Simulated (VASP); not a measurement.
# MnS: density of states by spin

MnS in the cubic space group Fm3̄m, with a = 5.172 Å. A revPBE calculation by VASP (11 × 11 × 11 k-points). Moments: Mn 4.3 μB, on a single atom of the cell; whether another order lies lower isn't shown here. The curves are smoothed (Gaussian, σ = 0.1 eV). Projections count the spheres around the atoms.

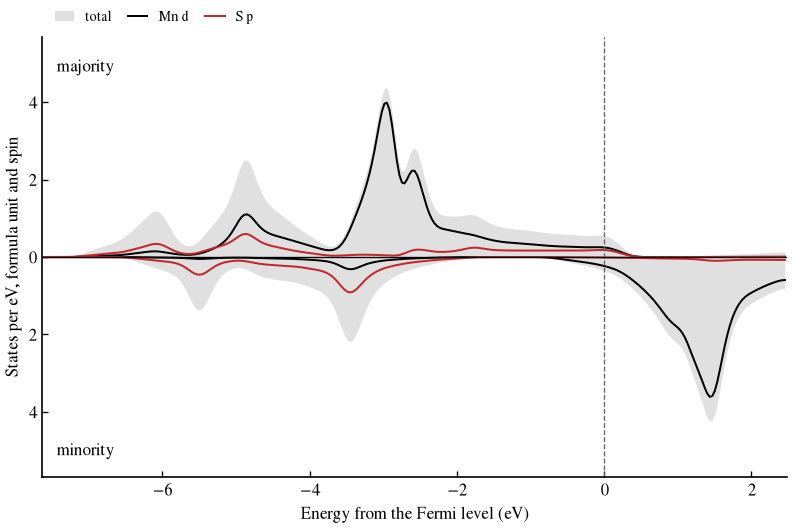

Filled majority states outnumber filled minority ones by 4.74 per formula unit: that is the net spin moment in μB. At the Fermi level the two spins have 0.55 (majority) and 0.35 (minority) states per eV and formula unit. Counted by oxidation states the compound could be an insulator: the functional, the spins all set parallel and the symmetry of the cell can each close such a gap in a calculation.

Run time: 32 s on 1 MPI rank of Intel Xeon Platinum 8488C (Sapphire Rapids), shared host (VASP, SCF and DOS, revPBE, spin-polarised, MnS, 2 atoms, k-mesh 11×11×11, cutoff 400 eV).
